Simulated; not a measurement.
# C₂H₃FOS: a spread of methods and bases, part 2 of 2

Gaussian basis; the settings change from run to run. Earlier steps stand in the parts before.

## 9. HSE06/def2-mTZVP

This run has charge +1, multiplicity 2, the search for lower states set to light.

Contents of in.yaml:

```yaml
crystal:
  periodic: [false, false, false]
  atoms:
    - {symbol: O, position_ang: [-0.684543, 1.591532, -0.400234]}
    - {symbol: C, position_ang: [-0.094748, 0.916677, 0.387551]}
    - {symbol: C, position_ang: [0.443689, -0.484860, 0.122849]}
    - {symbol: F, position_ang: [0.077766, -1.229153, 1.233167]}
    - {symbol: S, position_ang: [-0.088816, -1.201814, -1.415814]}
    - {symbol: H, position_ang: [0.098062, 1.251002, 1.426365]}
    - {symbol: H, position_ang: [1.539069, -0.450276, 0.113266]}
    - {symbol: H, position_ang: [-1.198379, -0.450207, -1.522949]}
basis:
  gaussian: {orbitals: def2-mTZVP}
total_charge: 1
magnetization: {spin_polarized: true, initial_magnetization: 1}
hamiltonian: {xc: {name: HSE06}}
scf: {lower_state_search: light}
output: {forces: true}
```

Started as:

```bash
> dft run in.yaml --threads 2 --pin off --events-out ev --progress --plain --max-ram 4352MiB
```

Standard output:

```text
Functional definition: HSE06
  name "HSE06"
  cite "Heyd, Scuseria & Ernzerhof, J. Chem. Phys. 118, 8207 (2003) doi:10.1063/1.1564060"
  cite "Krukau, Vydrov, Izmaylov & Scuseria, J. Chem. Phys. 125, 224106 (2006) doi:10.1063/1.2404663"
  cite "Heyd & Scuseria, J. Chem. Phys. 120, 7274 (2004) doi:10.1063/1.1668634"
  cite "Ernzerhof & Perdew, J. Chem. Phys. 109, 3313 (1998) doi:10.1063/1.476928"
  cite "Perdew, Burke & Ernzerhof, Phys. Rev. Lett. 77, 3865 (1996) doi:10.1103/PhysRevLett.77.3865"
  parent pbe
  parameter a = 0.25
  parameter omega = 0.11/bohr
  # The whole range is PBE's own exchange, as in plane waves. The composition of these papers is wPBEh.
  exchange = pbe_x - a*pbe_x_sr(omega) + a*exact_x_sr(omega)
  correlation = pbe_c
1012 factors; integrals over basis functions are off by at most 1.0e-3 eV
101 factors; integrals over basis functions are off by at most 3.7e-7 eV
mean field evaluation 1: about -17690.1437 eV, gradient 5.5e1 eV
mean field evaluation 2: about -17626.3251 eV, gradient 1.2e2 eV
mean field evaluation 4: about -17701.5656 eV, gradient 1.1e1 eV
mean field evaluation 8: about -17702.1947 eV, gradient 1.6e0 eV
mean field evaluation 16: about -17702.2355 eV, gradient 1.4e-2 eV
mean field evaluation 32: about -17702.0765 eV, gradient 4.1e0 eV
mean field -17702.23552358 eV, -650.5451564853 hartree, gradient 2.2e-5 eV, S^2 0.756168; 3 other end points of the search recorded, 0 dependent functions left out
the calculation of the forces begins
reference -17702.23555470 eV, -650.5451576288 hartree; 24, 23 occupied and 88, 89 virtual orbitals, 1012 factors
Total energy: -17702.23555470 eV, -650.5451576288 hartree
Atom 0 at    -0.684543     1.591532    -0.400234 Å, force     0.138806    -0.529399    -0.647361 eV/Å
Atom 1 at    -0.094748     0.916677     0.387551 Å, force     0.039561     0.517389     0.818833 eV/Å
Atom 2 at     0.443689    -0.484860     0.122849 Å, force     0.290760     0.226249     2.221119 eV/Å
Atom 3 at     0.077766    -1.229153     1.233167 Å, force     0.217596    -0.049131    -1.248325 eV/Å
Atom 4 at    -0.088816    -1.201814    -1.415814 Å, force    -0.315967    -0.791548    -0.624812 eV/Å
Atom 5 at     0.098062     1.251002     1.426365 Å, force    -0.044384     0.028641    -0.118238 eV/Å
Atom 6 at     1.539069    -0.450276     0.113266 Å, force     0.078578     0.202094    -0.184546 eV/Å
Atom 7 at    -1.198379    -0.450207    -1.522949 Å, force    -0.404952     0.395705    -0.216669 eV/Å
Dipole moment:     0.210828    -0.052668    -0.301041 e Å
```

Wall time 8.5 s (2 threads of Arm Neoverse V1, shared host).

Largest force 2.251 eV/Å, ⟨S²⟩ 0.756.

## 10. B97/cc-pVTZ

in.yaml: that of step 9 with these lines changed.

```diff
@@ -12,7 +12,4 @@
 basis:
-  gaussian: {orbitals: def2-mTZVP}
-total_charge: 1
-magnetization: {spin_polarized: true, initial_magnetization: 1}
-hamiltonian: {xc: {name: HSE06}}
-scf: {lower_state_search: light}
+  gaussian: {orbitals: cc-pVTZ}
+hamiltonian: {xc: {name: B97}}
 output: {forces: true}
```

The command is unchanged.

Standard output:

```text
Functional definition: B97
  name "B97"
  cite "Becke, J. Chem. Phys. 107, 8554 (1997) doi:10.1063/1.475007"
  parameter cx = 0.1943
  parameter cx0 = 0.8094
  parameter cx1 = 0.5073
  parameter cx2 = 0.7481
  parameter css0 = 0.1737
  parameter css1 = 2.3487
  parameter css2 = -2.4868
  parameter cos0 = 0.9454
  parameter cos1 = 0.7471
  parameter cos2 = -4.5961
  exchange = spin_sum(e_x_unif_s*poly(b97_u_x, cx0, cx1, cx2)) + cx*exact_x
  correlation = spin_sum(e_c_pw_same_spin*poly(b97_u_same, css0, css1, css2))
      + integral(e_c_pw_opposite_spin*poly(b97_u_opposite, cos0, cos1, cos2))
1105 factors; their error is unknown
mean field evaluation 1: about -17717.2023 eV, gradient 4.5e1 eV
mean field evaluation 2: about -17711.7842 eV, gradient 7.1e1 eV
mean field evaluation 4: about -17720.5873 eV, gradient 4.0e0 eV
mean field evaluation 8: about -17720.6158 eV, gradient 3.0e-1 eV
mean field evaluation 16: about -17720.6159 eV, gradient 4.2e-5 eV
mean field -17720.61588613 eV, -651.2206223505 hartree, gradient 4.2e-5 eV, S^2 0.000000; 0 other end points of the search recorded, 0 dependent functions left out
the calculation of the forces begins
reference -17720.61590593 eV, -651.2206230780 hartree; 24, 24 occupied and 172, 172 virtual orbitals, 1105 factors
Total energy: -17720.61590593 eV, -651.2206230780 hartree
Atom 0 at    -0.684543     1.591532    -0.400234 Å, force    -0.253441     0.329684    -0.291800 eV/Å
Atom 1 at    -0.094748     0.916677     0.387551 Å, force     0.127728     0.040710     0.308990 eV/Å
Atom 2 at     0.443689    -0.484860     0.122849 Å, force     0.316722     0.053672     0.180026 eV/Å
Atom 3 at     0.077766    -1.229153     1.233167 Å, force    -0.067143    -0.184429     0.258978 eV/Å
Atom 4 at    -0.088816    -1.201814    -1.415814 Å, force    -0.053631    -0.281115    -0.442130 eV/Å
Atom 5 at     0.098062     1.251002     1.426365 Å, force     0.009251     0.008059     0.037632 eV/Å
Atom 6 at     1.539069    -0.450276     0.113266 Å, force     0.021483    -0.004069    -0.008411 eV/Å
Atom 7 at    -1.198379    -0.450207    -1.522949 Å, force    -0.100969     0.037489    -0.043286 eV/Å
Dipole moment:     0.226914     0.081817     0.149811 e Å
```

It took 8.5 s on 2 threads of Arm Neoverse V1, shared host; peak memory 0.47 GiB.

Largest force 0.527 eV/Å, dipole 1.36 D.

## 11. The runs in one table

```csv
level,charge,multiplicity,geometry,functions,energy (eV),time
SPW92/6-31G,0,1,relaxed,55,-17628.878,0.8 s
revPBE0/cc-pVTZ,0,1,relaxed,196,-17719.251,4.5 s
wB97X/def2-TZVPP,0,1,relaxed,208,-17722.893,14 s
revPBE0/x2c-TZVPPall,0,1,scaled,208,-17745.629,4.9 s
wPBEh/def2-SVP,0,1,relaxed,89,-17702.686,6 s
revPBE/cc-pVTZ,0,1,shaken,196,-17716.011,3 s
wB97X/6-31G,0,1,relaxed,55,-17715.789,3.6 s
HSE06/def2-mTZVP,1,2,relaxed,112,-17702.236,8.5 s
B97/cc-pVTZ,0,1,relaxed,196,-17720.616,8.5 s
```

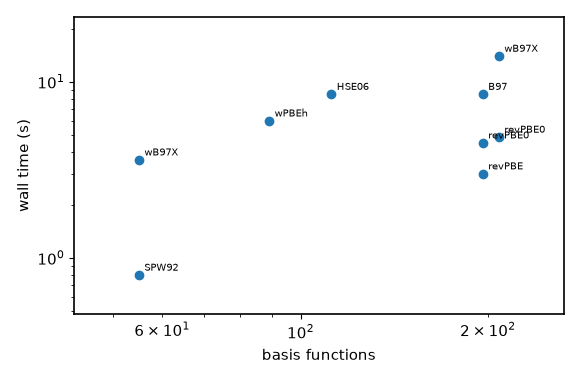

Wall time against the number of basis functions (shared host).

## 12. What came out

What follows sums up all 2 parts.

```
                                         quantity                   value
                                             runs                       9
                                         quickest      SPW92/6-31G, 0.8 s
                                          slowest  wB97X/def2-TZVPP, 14 s
spread of total energies, same state and geometry                 94.0 eV
                  dipole, same state and geometry          1.29 to 1.63 D
```

wB97X/def2-TZVPP took 18 times as long as SPW92/6-31G. The jobs differ in tasks and options as well as level. Total energies at one charge and spin differ by 94 eV between levels, so only differences within one level mean anything. At the PBE0-D4/def2-TZVP geometry and in the same state, runs without warnings or point charges leave forces up to 3.18 eV/Å (SPW92/6-31G), against 11.5 eV/Å where the atoms were moved. At that geometry and state the dipole changes by 26 % between the lowest and highest value.
